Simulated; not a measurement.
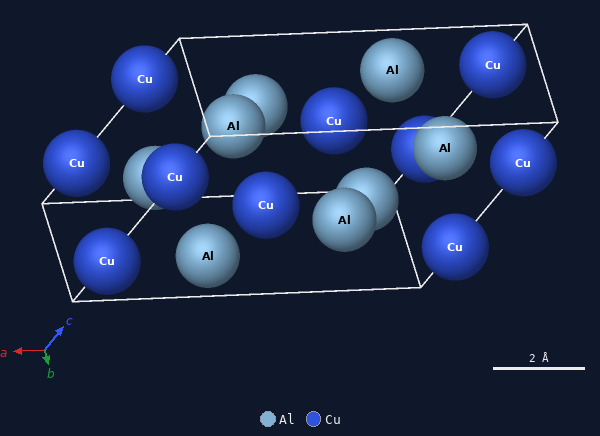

*The structure (spheres-only view of the cell 2 times as large as that of the calculation, set on its symmetry axes, seen at an oblique angle).*

Al$_{2}$Cu: single-point calculation

System: Al$_{2}$Cu (C2/c, 6 atoms in the cell).
Method: DFT PBE, scalar-relativistic, plane waves, PAW, PAW set soft_1, no spin polarisation.

The structure derives from an entry of the Crystallography Open Database. Figures and captions count atoms from 1; the log counts them from 0 in places.

Log
```
Warning: the atoms were moved onto the symmetric positions of the space group found under crystal.symmetry.tolerance 1.0e-5 (fractional; no operation is sought that the atoms, as they stand in a round, miss by more than twice it, and no atom is moved by as much as it), and the run uses the moved positions. Before a round's move an operation carried an atom to 6.75e-6 Å from where it should land, the largest such distance. Atom 4 (counting from 0) moved farthest, by 3.37e-6 Å; the longest move in fractions of the cell, of whichever atom, is 0.07 of the tolerance, in 1 round. To run the atoms as typed, lower crystal.symmetry.tolerance until the operations that they miss are no longer found, or set crystal.symmetry.detect: false (a key that needs symmetry detection or time reversal refuses this as the deck is read). The positions used, in the order of the run's atom list: position: [0.16287681645000004, 0.66287681645, 0.8174423316]; position: [0.6628768164500001, 0.84543448485, 0.5]; position: [0.83712318355, 0.33712318355, 0.1825576684]; position: [0.33712318355, 0.15456551515000005, 0.5]; position: [0.75, 0.74107777835, -0.008922221650000015]; position: [0.24999999999999997, 0.25892222165, 0.00892222165000001];
Engine: dft, x86_64-unknown-linux-gnu
Pseudopotentials: kind: paw
Pseudopotential: Al, paw, valence charge 3, recommended cutoff 420 eV (normal), [file]
Pseudopotential: Cu, paw, valence charge 19, recommended cutoff 420 eV (normal), [file]
Functional definition: PBE
  parameter kappa = 0.804
  parameter beta = 0.06672455060314922
  exchange = pbe_x(kappa = kappa, mu = beta*pi^2/3)
  correlation = pbe_c(beta = beta)
Crystal: 6 atoms, lattice volume = 89.425 Å³
Basis set: ecut = 520 eV, 2401 PW (Γ), exchange–correlation on 80×80×80 points (8 copies of the dense FFT grid, shifted against one another)
Bands: 31, of which v1, the nominal top of the filled ones, is band 25 counted from 1 (24 counted from 0)
Symmetry: 4 space group operations
Space group: C2/c (ITA 15), of the structure as read, at distance tolerance 4.5e-5 Å
k-points: 282 of 1000
Non-local potential: Al, projectors of the file, l = 0: 2, l = 1: 2, l = 2: 1
Non-local potential: Cu, projectors of the file, l = 0: 3, l = 1: 2, l = 2: 3, l = 3: 1
PAW form: soft (Blöchl's): semilocal exchange-correlation on the pseudo side does not see the compensation charge
PAW one-centre angular grid: Al, 110 points (default); XC on 64 Gauss nodes
PAW one-centre angular grid: Cu, 590 points (default); XC on 64 Gauss nodes
Initial density: superposition of atomic densities (chi_scale 0.1, normalization cell, long waves kept (reshape's long-wave potential 0.00 eV rms))
Initial wavefunctions: pseudopotential atomic-orbital guess
Functional: x = pbe(κ = 0.804, μ = 0.2195149727645171), c = pbe(β = 0.06672455060314922)
SCF iter   1: F=—  HF=-15408.697166 eV  |F-HF|=—  |Δ(HF+E_count)|=         —  Δρ=3.55e-1  dr2=8.47e1  ethr=3.10e-3  ⟨swp⟩=7.9  Hψ=42720  notcnv=0
preconditioner: auto → Kerker (q_TF=auto, 2.476 Å⁻¹)  [metal: Δε(μ)=0.026 eV  Ē_g=5.923 eV  σ=0.150 eV  W_gap=0.10  n_scr=16 (ndim 8)  ℏωp=22.9 eV  f_vac=0.000  D(μ)=2.36/eV (n_scr^D=16)]
SCF iter   2: F=—  HF=-15402.779236 eV  |F-HF|=—  |Δ(HF+E_count)|=    5.92e0  Δρ=1.12e-1  dr2=1.08e1  ethr=3.10e-3  ⟨swp⟩=2.8  Hψ=19855  notcnv=0  defer=300
SCF iter   3: F=—  HF=-15401.689570 eV  |F-HF|=—  |Δ(HF+E_count)|=    1.09e0  Δρ=5.35e-2  dr2=2.83e0  ethr=3.10e-3  ⟨swp⟩=2.0  Hψ=12264  notcnv=0  defer=308
SCF iter   4: F=—  HF=-15401.402219 eV  |F-HF|=—  |Δ(HF+E_count)|=   2.87e-1  Δρ=1.56e-2  dr2=3.63e-1  ethr=3.10e-3  ⟨swp⟩=2.2  Hψ=12673  notcnv=0  defer=308
SCF iter   5: F=—  HF=-15401.355422 eV  |F-HF|=—  |Δ(HF+E_count)|=   4.68e-2  Δρ=1.60e-3  dr2=1.60e-3  ethr=7.27e-4  ⟨swp⟩=2.2  Hψ=15271  notcnv=0  defer=322
SCF iter   6: F=—  HF=-15401.358092 eV  |F-HF|=—  |Δ(HF+E_count)|=   2.67e-3  Δρ=6.22e-4  dr2=6.78e-4  ethr=3.20e-6  ⟨swp⟩=2.0  Hψ=15511  notcnv=0  defer=322
SCF iter   7: F=—  HF=-15401.357910 eV  |F-HF|=—  |Δ(HF+E_count)|=   1.82e-4  Δρ=1.36e-4  dr2=2.04e-5  ethr=1.36e-6  ⟨swp⟩=2.0  Hψ=13092  notcnv=0  defer=322
SCF iter   8: F=—  HF=-15401.357895 eV  |F-HF|=—  |Δ(HF+E_count)|=   1.52e-5  Δρ=2.13e-5  dr2=3.49e-7  ethr=4.08e-8  ⟨swp⟩=2.0  Hψ=15375  notcnv=0  defer=322
SCF iter   9: F=-15401.357898 eV  HF=-15401.357898 eV  |F-HF|=7.20e-9  |Δ(HF+E_count)|=   2.97e-6  Δρ=5.89e-6  dr2=2.09e-8  ethr=2.00e-10  ⟨swp⟩=13.7  Hψ=63768  notcnv=0
SCF 1 converged in 9 iterations: F = -15401.357898 eV  dr2 = 2.09e-8
  greatest PAW one-centre occupation: 0.999 electrons in one spin orbital (limit 2), on the Cu atom at site 5 (counted from 0), in its partial waves of l = 0
```

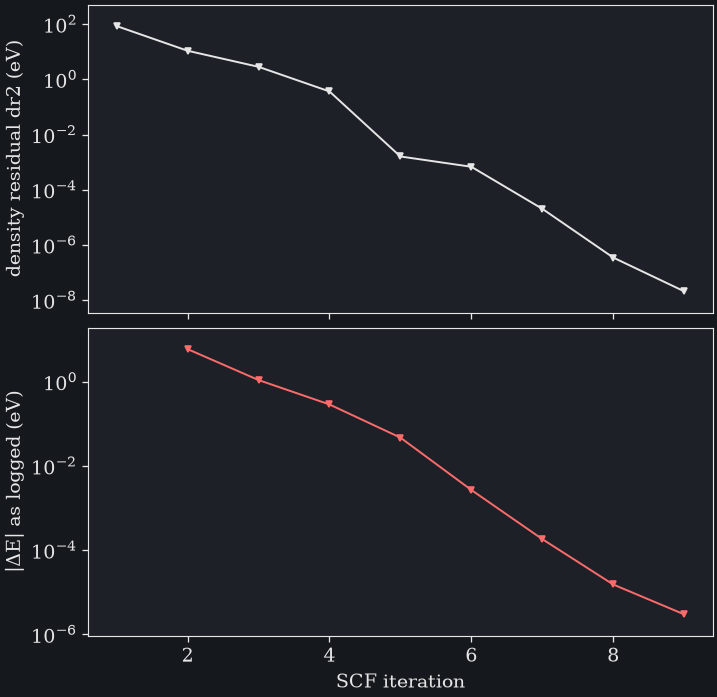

*Convergence of the self-consistent field: density residual dr2 and size of the energy change against the SCF iteration.*

The residual falls at every step.

```
SCF converged after 9 iterations
Free energy (F): -15401.357898 eV
Harris-Foulkes:  -15401.357898 eV  (|F-HF|=7.20e-9)
Internal energy: -15401.336593 eV  (E = F + TS)
E sigma→0 (E₀):  -15401.347246 eV
Entropy (-TS):   -0.021304 eV (-3.551 meV/atom)
Fermi energy:    10.220941 eV
--- Per-component energies (eV) ---
  E_band       = -936.851664
  E_kinetic    = 615.581641
  E_local      = -13343.693936  (includes V_loc(G=0)·N_el)
  E_nonlocal   = 1807.469941
  E_hartree    = 5882.289063
  E_xc         = -290.783521
  E_vxc        = -297.637939  (∫ρ·V_xc dr)
  E_paw        = -5499.787794  (= ΣΔE_a)
  E_vpaw       = -1483.167460  (= ΣTr[D̂ρ^β])
  E_aug_tail   = 0.000717  (compensation charges beyond the density's cutoff)
  E_ewald      = -4572.412706
  E_smearing   = -0.021304  (= −TS)
  E_closure    = 0.000000  (closes the sum)
  Σ components = -15401.357898   (vs F -15401.357898, Δ=0.00e0)
--- Forces (eV/Å), atoms counted from 1 ---
  atom   1  Al    -0.01073150     0.00011573    -0.03794708
  atom   2  Al     0.01073150     0.00011573    -0.03794708
  atom   3  Al     0.01073150    -0.00011573     0.03794708
  atom   4  Al    -0.01073150    -0.00011573     0.03794708
  atom   5  Cu     0.23917990     0.00000000     0.00000000
  atom   6  Cu    -0.23917990     0.00000000     0.00000000
  max |Σ_I F_I| component: 6.94e-18 eV/Å
--- Stress (GPa, compression-positive) ---
        0.142326       0.000000       0.000000
        0.000000       0.071527       0.450052
        0.000000       0.450052       0.015916
  P = ⅓ Tr σ = 0.0766 GPa (0.766 kbar)
--- Band table (eV; the first three rows and the last of 282) ---
  k-point 0: bands = ["-103.4565", "-103.4478", "-60.8316", "-60.8314", "-60.8233", "-60.8231", "-60.8164", "-60.7242", "-0.5137", "4.9514", "5.1595", "5.1656", "5.1987", "6.0894", "6.2083", "6.5056", "6.7986", "7.0506", "7.0654", "7.3293", "7.3351", "8.2821", "8.8581", "9.0258", "9.0333", "9.4291", "9.8720", "10.3072", "11.6578", "11.6632", "11.8520"]
  k-point 1: bands = ["-103.4565", "-103.4478", "-60.8316", "-60.8314", "-60.8233", "-60.8231", "-60.8164", "-60.7242", "-0.4317", "4.8228", "5.1419", "5.1698", "5.1892", "6.0417", "6.2223", "6.4623", "6.6833", "6.7440", "7.0504", "7.0649", "7.4468", "8.6621", "8.7039", "8.7390", "9.1226", "9.5443", "10.1779", "10.7490", "11.9022", "11.9674", "12.0246"]
  k-point 2: bands = ["-103.4565", "-103.4478", "-60.8316", "-60.8314", "-60.8233", "-60.8231", "-60.8164", "-60.7242", "-0.1868", "4.2150", "5.0896", "5.1916", "5.2639", "5.9414", "6.1663", "6.2636", "6.3392", "6.6315", "7.0498", "7.0637", "7.7458", "8.2380", "8.2481", "8.8983", "9.3036", "9.4476", "11.3931", "11.6320", "12.5162", "12.5436", "12.6712"]
  k-point 281: bands = ["-103.4565", "-103.4478", "-60.8316", "-60.8314", "-60.8232", "-60.8231", "-60.8164", "-60.7242", "3.2952", "3.3084", "3.4527", "3.4558", "4.9233", "5.4808", "5.4865", "5.6372", "5.8977", "6.1680", "6.1745", "6.4948", "6.9488", "7.0461", "7.0565", "8.4397", "12.7698", "13.1726", "13.1779", "13.5470", "14.2381", "14.9100", "14.9108"]
```

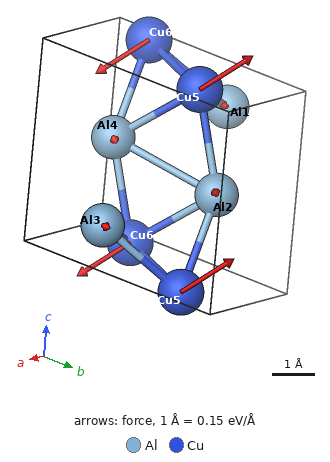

*Forces on the atoms as red arrows (ball-and-stick view of the cell of the calculation, seen slightly off an axis; atoms are numbered from 1 in the order of the input).*

The largest act on Cu5, Cu6 (0.24 eV/Å). The geometry is not a stationary point of this energy.

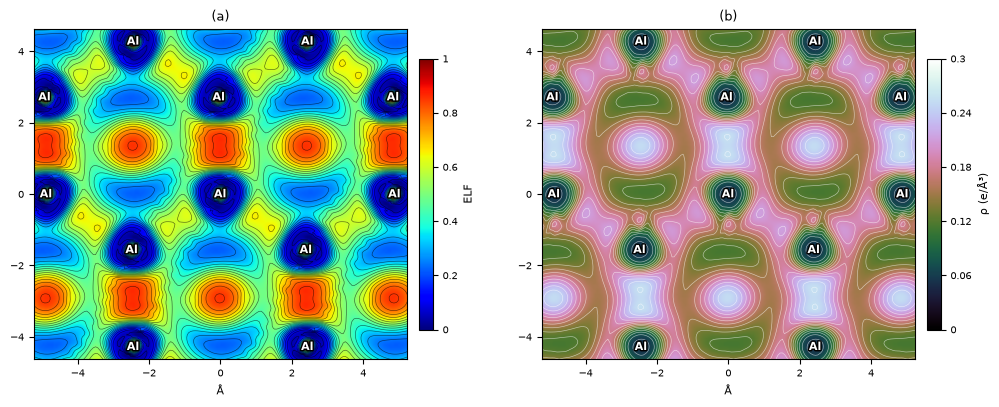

*(a) electron localisation function; (b) valence charge density (pseudo) on the (110) plane of the conventional cell.*

Atoms in the plane: Al. Al–Al (2.86 Å): the density is about 0.2 e/Å³ at the midpoint; the ELF peaks at about 0.65 between the atoms. Al–Al (2.93 Å): the density is about 0.19 e/Å³ at the midpoint; the ELF peaks at about 0.60 between the atoms. Away from the nuclei the density in this plane falls to 0.11 e/Å³ at its lowest. In a PAW calculation such maps are meaningful between the atoms, not at the nuclei.

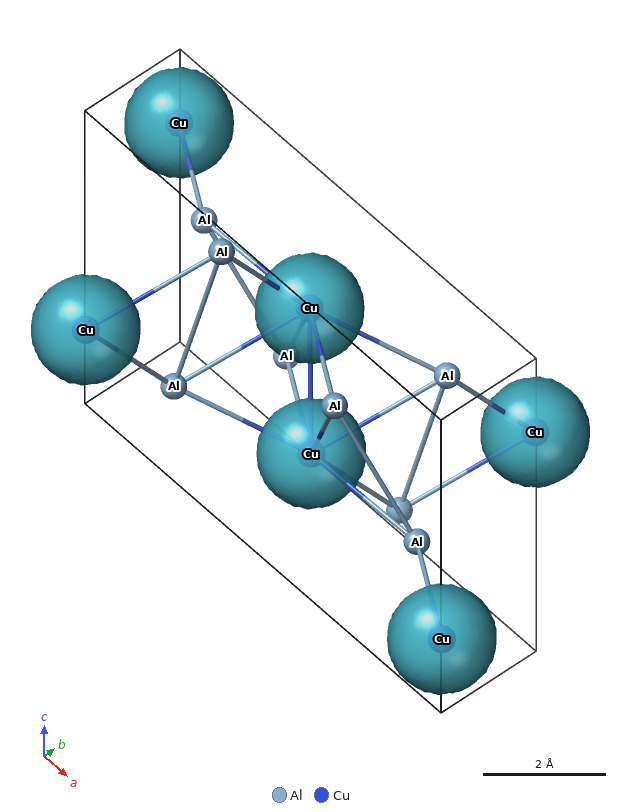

*Isosurface of the valence pseudo-density at 0.6 e/Å³ (cyan), seen slightly off an axis. Sticks mark near contacts. The outline is the cell set on symmetry axes.*

At this value the density breaks into separate islands; it holds about 65 % of the electrons treated as valence (semicore included). It is pinched off along the Cu–Cu (2.44 Å), Al–Cu (2.55 Å), Al–Al (2.72 Å) and Al–Cu (2.60 Å) contacts. On the grid the lowest density along these lines, outside the cores, is 0.34 e/Å³ (Cu–Cu, 2.44 Å), 0.24 e/Å³ (Al–Cu, 2.55 Å), 0.25 e/Å³ (Al–Al, 2.72 Å) and 0.24 e/Å³ (Al–Cu, 2.60 Å).

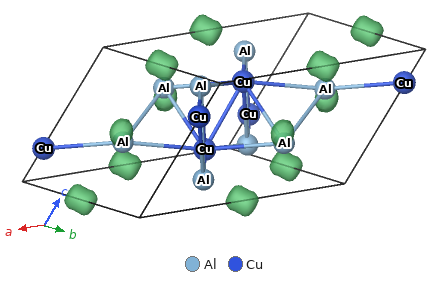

*Isosurface of the electron localisation function at 0.8 (green), seen at an oblique angle. Core shells and regions of very low density are left out. Sticks mark near contacts. The outline is the cell set on symmetry axes.*

Along the contacts the grid gives the following. Cu–Cu (2.44 Å): the ELF is about 0.25 at the midpoint; no shared electron pair. Al–Cu (2.55 Å): the ELF peaks at about 0.65 between the atoms.

The run was set up as follows.

Input file
```yaml
crystal:
  lattice:
    - [-3.0261521189, 3.0261521189, 2.4412820335]
    - [3.0261521189, -3.0261521189, 2.4412820335]
    - [3.0261521189, 3.0261521189, -2.4412820335]
  atoms:
    - { symbol: Al, position: [0.162877076, 0.662877076, 0.8174423316] }
    - { symbol: Al, position: [0.6628765569, 0.8454342253, 0.5] }
    - { symbol: Al, position: [0.837122924, 0.337122924, 0.1825576684] }
    - { symbol: Al, position: [0.3371234431, 0.1545657747, 0.5] }
    - { symbol: Cu, position: [0.7500005573, 0.7410777784, -0.0089216644] }
    - { symbol: Cu, position: [0.2499994427, 0.2589222216, 0.0089216644] }
basis:
  ecutwfc: 520.0
kpoints:
  mp_grid: { grid: [10, 10, 10] }
hamiltonian:
  xc: pbe
  pseudopotentials: { kind: paw, paw: { folder: soft_1 } }
scf:
  occupations: { method: gaussian, width: 0.15 }
output:
  forces: true
  stress: true
  eigenvalues: true
  write_density: true
  write_potential: true
  elf: true
  volumetric_format: npy
```

Launch command:
```bash
dft run input.yaml --threads 4 --pin off --max-ram 8192MiB --backend cpu --events-out ev --progress --plain --runs-dir out
```

Results in brief

| quantity | value |
| --- | --- |
| outcome | converged |
| space group (tolerance 0.01 Å) | C2/c (15) |
| electrons treated | 50 |
| free energy | −15401.3579 eV |
| Fermi energy | 10.221 eV |
| gap on the k-point mesh | none (metallic) |
| pressure | 0.08 GPa |
| largest force (length of the vector) | 0.239 eV/Å |
| hardware | 4 threads of AMD EPYC (Zen 3), 24 GiB of memory available, shared host |
| wall time | 15 s (CPU time 56 s) |
| peak memory | 1 GiB |

Notes

The program warns: the structure was made exactly symmetric.
